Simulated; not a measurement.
# V_Al (−3) in a 64-atom cell of AlH3 (Fd-3m)

How does the lattice of AlH3 (Fd-3m) respond to V_Al at charge −3, and which states lie at the filling edge? The model is a cell of 64 host atoms with 1 Al taken out.

Main program and level: unnamed code; plane-wave PAW DFT, PBEsol; relaxation and single points of a defect supercell at fixed charge in a uniform background.

## (1) The structure

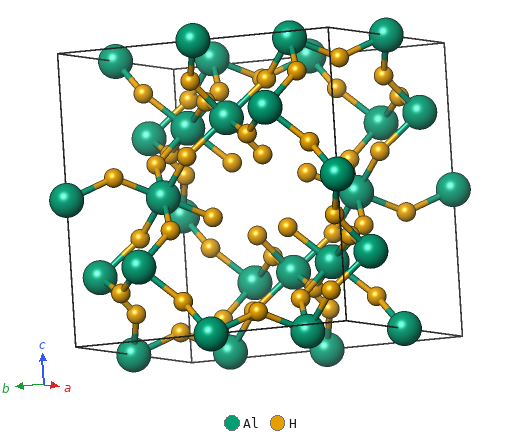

The starting structure, seen from a free direction (aluminium teal, hydrogen orange). Some periodic images of atoms are drawn too.

The cell holds 63 atoms: 15 Al and 48 H. Its edges and angles: a = 9.021 Å, b = 9.021 Å, c = 9.021 Å, α = 90.0°, β = 90.0°, γ = 90.0°. It derives from AlH3 (space group Fd-3m). Nearest the centre at fractional (0.625, 0.375, 0.375): H19 at 1.72 Å, H42 at 1.72 Å, H50 at 1.72 Å, H26 at 1.72 Å, H39 at 1.72 Å, H62 at 1.72 Å, Al6 at 3.19 Å, Al8 at 3.19 Å. The cell carries charge −3.

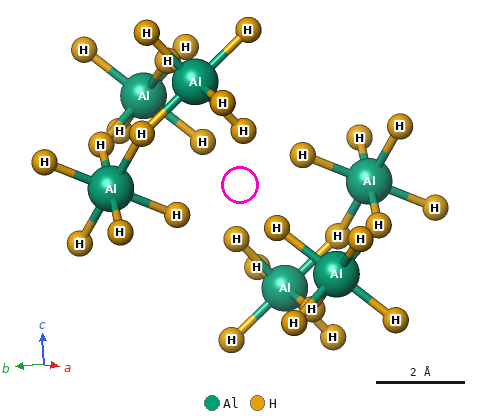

The atoms within 5 Å of the centre. A ring marks the centre wherever it is empty.

Screening for the image-charge correction: ε∞ = 3.61, ε0 = 7.73, from a response run on this crystal (DFPT, PBEsol) at that run's own cell.

The cell's shortest repeat is 9.0 Å.

## (2) Geometry, PBEsol

Random displacements of about 0.05 Å break the site symmetry at the start, so that the relaxation can reach a distorted minimum if there is one. Forces are taken at one point at (¼, ¼, ¼). The cell holds 3 electrons more than the neutral one, with a uniform background that keeps it neutral on the whole.

The input, qm3.relax/input.yaml:

```yaml
crystal:
  lattice:
    - [9.02102757, 0.0, 0.0]
    - [0.0, 9.02102757, 0.0]
    - [0.0, 0.0, 9.02102757]
  atoms:
    - { symbol: Al, position: [0.125, 0.375, 0.875] }
    - { symbol: Al, position: [0.125, 0.875, 0.375] }
    - { symbol: Al, position: [0.625, 0.875, 0.875] }
    - { symbol: Al, position: [0.375, 0.125, 0.875] }
    - { symbol: Al, position: [0.375, 0.625, 0.375] }
    - { symbol: Al, position: [0.875, 0.125, 0.375] }
    - { symbol: Al, position: [0.875, 0.625, 0.875] }
    - { symbol: Al, position: [0.375, 0.375, 0.625] }
    - { symbol: Al, position: [0.375, 0.875, 0.125] }
    - { symbol: Al, position: [0.875, 0.375, 0.125] }
    - { symbol: Al, position: [0.875, 0.875, 0.625] }
    - { symbol: Al, position: [0.125, 0.125, 0.625] }
    - { symbol: Al, position: [0.125, 0.625, 0.125] }
    - { symbol: Al, position: [0.625, 0.125, 0.125] }
    - { symbol: Al, position: [0.625, 0.625, 0.625] }
    - { symbol: H, position: [0.0, 0.0, 0.30329928] }
    - { symbol: H, position: [0.0, 0.5, 0.80329928] }
    - { symbol: H, position: [0.5, 0.0, 0.80329928] }
    - { symbol: H, position: [0.5, 0.5, 0.30329928] }
    - { symbol: H, position: [0.0, 0.0, 0.69670072] }
    - { symbol: H, position: [0.0, 0.5, 0.19670072] }
    - { symbol: H, position: [0.5, 0.0, 0.19670072] }
    - { symbol: H, position: [0.5, 0.5, 0.69670072] }
    - { symbol: H, position: [0.0, 0.30329928, 0.0] }
    - { symbol: H, position: [0.0, 0.80329928, 0.5] }
    - { symbol: H, position: [0.5, 0.30329928, 0.5] }
    - { symbol: H, position: [0.5, 0.80329928, 0.0] }
    - { symbol: H, position: [0.0, 0.19670072, 0.5] }
    - { symbol: H, position: [0.0, 0.69670072, 0.0] }
    - { symbol: H, position: [0.5, 0.19670072, 0.0] }
    - { symbol: H, position: [0.5, 0.69670072, 0.5] }
    - { symbol: H, position: [0.30329928, 0.0, 0.0] }
    - { symbol: H, position: [0.30329928, 0.5, 0.5] }
    - { symbol: H, position: [0.80329928, 0.0, 0.5] }
    - { symbol: H, position: [0.80329928, 0.5, 0.0] }
    - { symbol: H, position: [0.19670072, 0.0, 0.5] }
    - { symbol: H, position: [0.19670072, 0.5, 0.0] }
    - { symbol: H, position: [0.69670072, 0.0, 0.0] }
    - { symbol: H, position: [0.69670072, 0.5, 0.5] }
    - { symbol: H, position: [0.25, 0.25, 0.94670072] }
    - { symbol: H, position: [0.25, 0.75, 0.44670072] }
    - { symbol: H, position: [0.75, 0.25, 0.44670072] }
    - { symbol: H, position: [0.75, 0.75, 0.94670072] }
    - { symbol: H, position: [0.25, 0.25, 0.55329928] }
    - { symbol: H, position: [0.25, 0.75, 0.05329928] }
    - { symbol: H, position: [0.75, 0.25, 0.05329928] }
    - { symbol: H, position: [0.75, 0.75, 0.55329928] }
    - { symbol: H, position: [0.25, 0.44670072, 0.75] }
    - { symbol: H, position: [0.25, 0.94670072, 0.25] }
    - { symbol: H, position: [0.75, 0.44670072, 0.25] }
    - { symbol: H, position: [0.75, 0.94670072, 0.75] }
    - { symbol: H, position: [0.25, 0.05329928, 0.75] }
    - { symbol: H, position: [0.25, 0.55329928, 0.25] }
    - { symbol: H, position: [0.75, 0.05329928, 0.25] }
    - { symbol: H, position: [0.75, 0.55329928, 0.75] }
    - { symbol: H, position: [0.44670072, 0.25, 0.75] }
    - { symbol: H, position: [0.44670072, 0.75, 0.25] }
    - { symbol: H, position: [0.94670072, 0.25, 0.25] }
    - { symbol: H, position: [0.94670072, 0.75, 0.75] }
    - { symbol: H, position: [0.05329928, 0.25, 0.75] }
    - { symbol: H, position: [0.05329928, 0.75, 0.25] }
    - { symbol: H, position: [0.55329928, 0.25, 0.25] }
    - { symbol: H, position: [0.55329928, 0.75, 0.75] }
  host:
    repeats: [1, 1, 1]
    atoms:
      - { symbol: Al, position: [0.125, 0.375, 0.875] }
      - { symbol: Al, position: [0.125, 0.875, 0.375] }
      # ... 62 more atoms of the perfect host
total_charge: -3
basis:
  ecutwfc: 420
  xc_grid: 2
hamiltonian:
  xc: pbesol
kpoints:
  mp_grid: { grid: [1, 1, 1], shift: [0.25, 0.25, 0.25] }
scf:
  occupations: { method: fixed }
  max_iter: 60
output:
  forces: true
  charged_corrections:
    epsilon: 3.61
    static_epsilon: 7.73
    defect_position: [0.625, 0.375, 0.375]
relax:
  f_tol: 0.02
  max_steps: 80
  random_displacement: { amplitude: 0.05, seed: 273 }
checkpoint:
  write: "../qm3.relax.run"
  compress: false
  write_wavefunctions: true
  write_every: 100000
```

Started as:

```bash
> dft run input.yaml --threads 4 --pin off --max-ram 7536MiB --backend cpu --events-out ev --progress --plain --runs-dir out
```

Numbers of over 12 decimals in the logs are rounded to 6 here.

The log of the run:

```text
[... repeated set-up lines and file paths are left out, and long positions are rounded to six places ...]
Engine: dft, aarch64-unknown-linux-gnu
Pseudopotentials: kind: paw
Pseudopotential: Al, paw, valence charge 3, recommended cutoff 420 eV (normal), Al.paw
Pseudopotential: H, paw, valence charge 1, recommended cutoff 420 eV (normal), H.paw
Functional definition: PBEsol
  exchange = pbesol_x
  correlation = pbesol_c
Crystal: 63 atoms, lattice volume = 734.122 Å³
Basis set: ecut = 420 eV, 14363 PW (Γ), exchange–correlation on 128×128×128 points (8 copies of the dense FFT grid, shifted against one another)
Bands: 111, of which v1, the nominal top of the filled ones, is band 48 counted from 1 (47 counted from 0)
Symmetry: 1 space group operations
k-points: 1
Non-local potential: Al, projectors of the file, l = 0: 2, l = 1: 2, l = 2: 1
Non-local potential: H, projectors of the file, l = 0: 2, l = 1: 1
PAW form: soft (Blöchl's): semilocal exchange-correlation on the pseudo side does not see the compensation charge
PAW frozen core: Al, regenerated for the run's functional, and the local potential with it (the file was generated under x = pbe(κ = 0.804, μ = 0.219515), c = pbe(β = 0.066725))
PAW one-centre angular grid: Al, 110 points (default); XC on 64 Gauss nodes
PAW one-centre angular grid: H, 110 points (default); XC on 64 Gauss nodes
Initial density: superposition of atomic densities (neutral atoms scaled as one to the charged cell's electrons: chi_scale 0, normalization atom), corrected by the library's trained network
Initial wavefunctions: pseudopotential atomic-orbital guess
Functional: x = pbesol(κ = 0.804, μ = 0.123457), c = pbesol(β = 0.046)
SCF iter   1: F=—  HF=-8610.926554 eV  |F-HF|=—  |Δ(HF+E_count)|=         —  Δρ=1.25e-2  dr2=2.26e0  ethr=1.77e-3  ⟨swp⟩=5.0  Hψ=374  notcnv=0  defer=60
preconditioner: auto → Resta (q_TF=auto, 1.944 Å⁻¹)  ε∞=2.6  [insulator: Δε(μ)=2.770 eV  Ē_g=10.607 eV  n_scr=80 (ndim 8)  ℏωp=13.4 eV  f_vac=0.154  ε∞_Penn≈2.6  vacuum switching on, ρ_ref=8.2e-3 e/Å³]
SCF iter   2: F=—  HF=-8610.271211 eV  |F-HF|=—  |Δ(HF+E_count)|=   6.55e-1  Δρ=5.74e-3  dr2=3.03e-1  ethr=1.77e-3  ⟨swp⟩=2.0  Hψ=120  notcnv=0  defer=61
SCF iter   3: F=—  HF=-8610.186792 eV  |F-HF|=—  |Δ(HF+E_count)|=   8.44e-2  Δρ=1.43e-3  dr2=2.30e-2  ethr=3.15e-4  ⟨swp⟩=3.0  Hψ=105  notcnv=0  defer=61
SCF iter   4: F=—  HF=-8610.187016 eV  |F-HF|=—  |Δ(HF+E_count)|=   2.24e-4  Δρ=2.92e-4  dr2=1.03e-3  ethr=2.39e-5  ⟨swp⟩=3.0  Hψ=162  notcnv=0  defer=61
SCF iter   5: F=—  HF=-8610.188411 eV  |F-HF|=—  |Δ(HF+E_count)|=   1.39e-3  Δρ=7.32e-5  dr2=7.66e-5  ethr=1.07e-6  ⟨swp⟩=2.0  Hψ=95  notcnv=0  defer=61
SCF iter   6: F=-8610.188469 eV  HF=-8610.188466 eV  |F-HF|=3.64e-6  |Δ(HF+E_count)|=   5.48e-5  Δρ=1.70e-5  dr2=2.87e-6  ethr=1.04e-8  ⟨swp⟩=4.0  Hψ=259  notcnv=0
SCF 1 converged in 6 iterations: F = -8610.188469 eV  dr2 = 2.87e-6
  greatest PAW one-centre occupation: 0.418 electrons in one spin orbital (limit 2), on the Al atom at site 14 (counted from 0), in its partial waves of l = 0
relax step   1: F+E_penalty+E_count = -8610.18846929 eV  Δ(F+E_penalty+E_count) = +0.000e0 eV  max|allowed force component| = 2.002e0 eV/Å  Δτ_max = 0.0000 Å  (6 SCF iters, dr2 threshold 1.00e-5 eV, accepted)
[... the SCF cycles and remarks between the steps are left out from here to the last step ...]
relax step   2: F+E_penalty+E_count = -8611.76086720 eV  Δ(F+E_penalty+E_count) = -1.572e0 eV  max|allowed force component| = 4.312e-1 eV/Å  Δτ_max = 0.1840 Å  (6 SCF iters, dr2 threshold 1.00e-4 eV, accepted)
relax step   3: F+E_penalty+E_count = -8611.93695927 eV  Δ(F+E_penalty+E_count) = -1.761e-1 eV  max|allowed force component| = 7.064e-2 eV/Å  Δτ_max = 0.1538 Å  (5 SCF iters, dr2 threshold 1.16e-5 eV, accepted)
relax step   4: F+E_penalty+E_count = -8611.95193051 eV  Δ(F+E_penalty+E_count) = -1.497e-2 eV  max|allowed force component| = 4.419e-2 eV/Å  Δτ_max = 0.0808 Å  (6 SCF iters, accepted)
SCF iter   1: F=—  HF=-8611.956141 eV  |F-HF|=—  |Δ(HF+E_count)|=         —  Δρ=9.94e-4  dr2=6.60e-3  ethr=5.09e-5  ⟨swp⟩=4.0  Hψ=203  notcnv=0  defer=61
SCF iter   2: F=—  HF=-8611.954526 eV  |F-HF|=—  |Δ(HF+E_count)|=   1.62e-3  Δρ=4.75e-4  dr2=1.23e-3  ethr=6.88e-6  ⟨swp⟩=2.0  Hψ=120  notcnv=0  defer=61
SCF iter   3: F=—  HF=-8611.954217 eV  |F-HF|=—  |Δ(HF+E_count)|=   3.08e-4  Δρ=5.30e-5  dr2=1.64e-5  ethr=1.28e-6  ⟨swp⟩=3.0  Hψ=103  notcnv=0  defer=56
SCF iter   4: F=—  HF=-8611.954529 eV  |F-HF|=—  |Δ(HF+E_count)|=   3.12e-4  Δρ=7.48e-6  dr2=5.80e-7  ethr=1.70e-8  ⟨swp⟩=2.0  Hψ=103  notcnv=0  defer=56
SCF iter   5: F=-8611.954529 eV  HF=-8611.954529 eV  |F-HF|=6.09e-8  |Δ(HF+E_count)|=   4.13e-7  Δρ=1.70e-6  dr2=5.12e-8  ethr=1.04e-10  ⟨swp⟩=4.0  Hψ=259  notcnv=0
SCF 5 converged in 5 iterations: F = -8611.954529 eV  dr2 = 5.12e-8
relax step   5: F+E_penalty+E_count = -8611.95452942 eV  Δ(F+E_penalty+E_count) = -2.599e-3 eV  max|allowed force component| = 1.535e-2 eV/Å  Δτ_max = 0.0206 Å  (5 SCF iters, accepted)
NSCF: frozen V_eff on 1 k-points
the band table was solved once a step of the walk had ended and its energy, with any forces and stress, was formed, with the checks that follow a solve (900 applications of the Hamiltonian). They found nothing against the state; [...]
SCF converged after 5 iterations
Free energy (F): -8611.954529 eV
Harris-Foulkes:  -8611.954529 eV  (|F-HF|=6.09e-8)
Internal energy: -8611.954529 eV  (E = F + TS)
E sigma→0 (E₀):  -8611.954529 eV
Fermi energy:    -0.012871 eV
--- Per-component energies (eV) ---
  E_band       = -382.636533
  E_kinetic    = 1043.899760
  E_local      = -1597.558486  (includes V_loc(G=0)·N_el)
  E_nonlocal   = 223.108835
  E_hartree    = 526.744561
  E_xc         = -1037.888389
  E_vxc        = -1019.225540  (∫ρ·V_xc dr)
  E_paw        = -6846.700283  (= ΣΔE_a)
  E_vpaw       = -86.289719  (= ΣTr[D̂ρ^β])
  E_aug_tail   = -0.060341  (compensation charges beyond the density's cutoff)
  E_ewald      = -923.787271
  E_core_change = 0.287085  (= ΣΔE_core)
  E_smearing   = -0.000000  (= −TS)
  E_closure    = -0.000000  (closes the sum)
  E_deformation_potential = -21.343285  (in the stress; not in F)
  Σ components = -8611.954529   (vs F -8611.954529, Δ=0.00e0)
--- Forces (eV/Å), atoms counted from 1 ---
  atom   1  Al    -0.00155830     0.00118428     0.00192709
  atom   2  Al     0.00224484    -0.00132310    -0.00744045
  [... 3 atoms left out ...]
  atom   6  Al     0.00004052     0.00052832    -0.00469742
  [... 1 atom left out ...]
  atom   8  Al    -0.00719097     0.00493847     0.00204170
  [... 5 atoms left out ...]
  atom  14  Al     0.00209550     0.00360137    -0.00157005
  atom  15  Al    -0.00095880     0.00370935    -0.00096894
  [... 3 atoms left out ...]
  atom  19  H      0.00079531     0.00033642     0.00380058
  [... 6 atoms left out ...]
  atom  26  H     -0.00252937     0.00536472     0.00173251
  [... 12 atoms left out ...]
  atom  39  H     -0.00084081     0.00150992    -0.00008541
  [... 2 atoms left out ...]
  atom  42  H      0.00057378     0.00137313    -0.00074777
  [... 7 atoms left out ...]
  atom  50  H      0.00361792    -0.00335172    -0.00081898
  [... 11 atoms left out ...]
  atom  62  H      0.00692912    -0.00342760     0.00181858
  [... 1 atom left out ...]
  max |Σ_I F_I| component: 8.35e-5 eV/Å
--- Charged-cell corrections in eV (Makov–Payne, q = -3.000 e, ε = 7.730) ---
  F (periodic)     = -8611.954529  (uncorrected; the corrections below are reported, never added to it)
  E_corr1          = +2.636536  (monopole, q²α_M/2εL)
  F Makov-Payne    = -8609.317994  (F + E_corr1; no measured alignment; for a localised charge, not one spread in a band: unchecked)
  no potential alignment in this run, which stands beside a crystal: run the host's input off dft write-host-input, and read the two finished runs by dft place-levels (neither reads a slab, a wire or a sheet, whose cell leaves a vacuum)
--- Band table (eV) ---
  k-point 0: bands = ["-9.2016", "-8.7648", "-8.6150", "-8.2843", [... 103 left out ...] "9.3787", "9.4680", "9.4857", "9.6848"]
--- Relaxed structure (5 steps of the walk, 5 accepted, 0 SCFs on fresh bases) ---
  F+E_penalty+E_count = -8611.95452942 eV   max|allowed force component| = 1.535e-2 eV/Å
  atoms:
    - { symbol: Al, position: [0.125094, 0.375216, 0.875065] }
    - { symbol: Al, position: [0.124716, 0.875520, 0.374988] }
    [... 3 atoms left out ...]
    - { symbol: Al, position: [0.864585, 0.135687, 0.377442] }
    [... 1 atom left out ...]
    - { symbol: Al, position: [0.384858, 0.372767, 0.614319] }
    [... 5 atoms left out ...]
    - { symbol: Al, position: [0.621836, 0.135777, 0.135403] }
    - { symbol: Al, position: [0.627744, 0.614570, 0.613997] }
    [... 3 atoms left out ...]
    - { symbol: H, position: [0.498415, 0.499805, 0.301184] }
    [... 6 atoms left out ...]
    - { symbol: H, position: [0.498613, 0.301448, 0.499000] }
    [... 12 atoms left out ...]
    - { symbol: H, position: [0.701181, 0.500561, 0.499729] }
    [... 2 atoms left out ...]
    - { symbol: H, position: [0.750137, 0.250513, 0.448387] }
    [... 7 atoms left out ...]
    - { symbol: H, position: [0.749955, 0.448790, 0.249758] }
    [... 11 atoms left out ...]
    - { symbol: H, position: [0.547752, 0.250097, 0.248971] }
    [... 1 atom left out ...]
```

The job ended after 14 s (4 threads of Arm Neoverse V1, shared host; peak memory 0.75 GiB; 50 s of CPU time).

The steps of the relaxation:

```tsv
step	energy less that of the first step (eV)	largest force component (eV/Å)
1	0.0000	2.0018
2	-1.5724	0.4312
3	-1.7485	0.0706
4	-1.7635	0.0442
5	-1.7661	0.0153
```

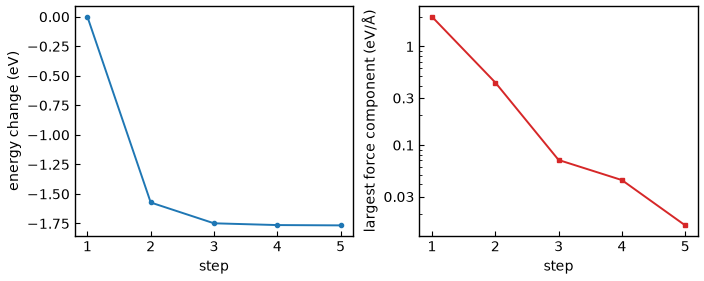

Energy and largest force along the relaxation.

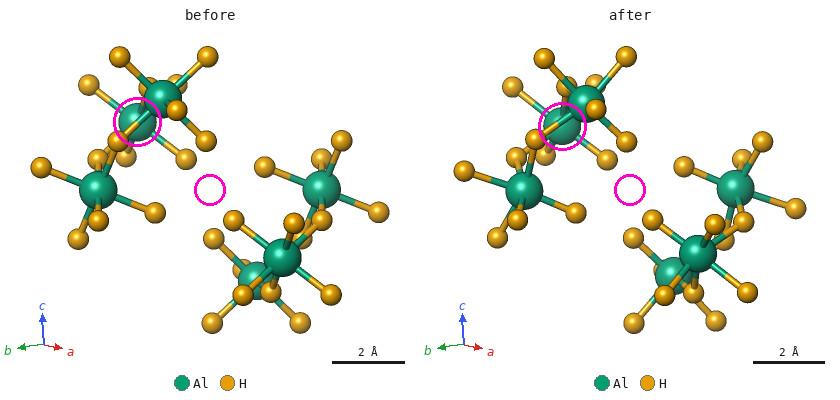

Before and after: the atoms that start within 5 Å of the centre. Al15, which moves most, is ringed if it is among them. A ring with no atom in it marks the empty centre.

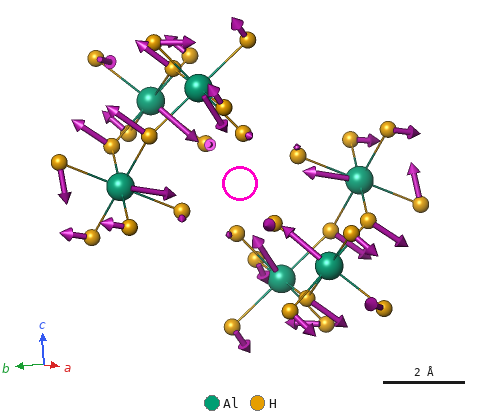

Displacements in the relaxation from the typed sites near the centre, exaggerated, the mean shift taken out; the longest in the cell stands for 0.14 Å. A ring marks the centre wherever it is empty.

The atoms that moved most (Å, from the sites as typed, ahead of the random displacement, the mean shift of all atoms taken out):

```tsv
atom	dx	dy	dz	length
Al15	0.027	-0.096	-0.098	0.140
Al14	-0.026	0.095	0.095	0.137
Al8	0.091	-0.022	-0.095	0.134
Al6	-0.092	0.094	0.023	0.133
Al10	-0.091	0.023	0.093	0.132
Al5	0.088	-0.092	-0.022	0.130
H33	-0.072	0.075	0.075	0.128
H58	0.069	-0.070	-0.070	0.120
```

The largest force component ends at 0.0153 eV/Å, within the tolerance of 0.02 eV/Å. The energy fell by 1.77 eV, counted from the randomly displaced start.

Neighbours of the ideal centre at the end:

```tsv
atom	distance (Å)
H42	1.724
H50	1.729
H26	1.730
H19	1.736
H39	1.738
H62	1.746
Al15	3.053
Al14	3.054
Al6	3.055
Al10	3.058
Al8	3.058
Al5	3.065
```

(Continued in part 2 of 2.)

[Logs are printed without paths, hosts, clocks, repeated set-up lines and the standing remarks that a program may print on its own settings, such as how far it seeks lower states.]

[Hosts, paths, dates, database ids (printed as entryN), source tags and the programs' standing remarks are cut or masked in the printed files.]

[A defect's name tells the site on which it was built; relaxed atoms can leave that site.]

[For some hosts the program warned that the k-mesh of the response run may be too coarse for force constants and the static dielectric constant; such warnings are not shown here.]
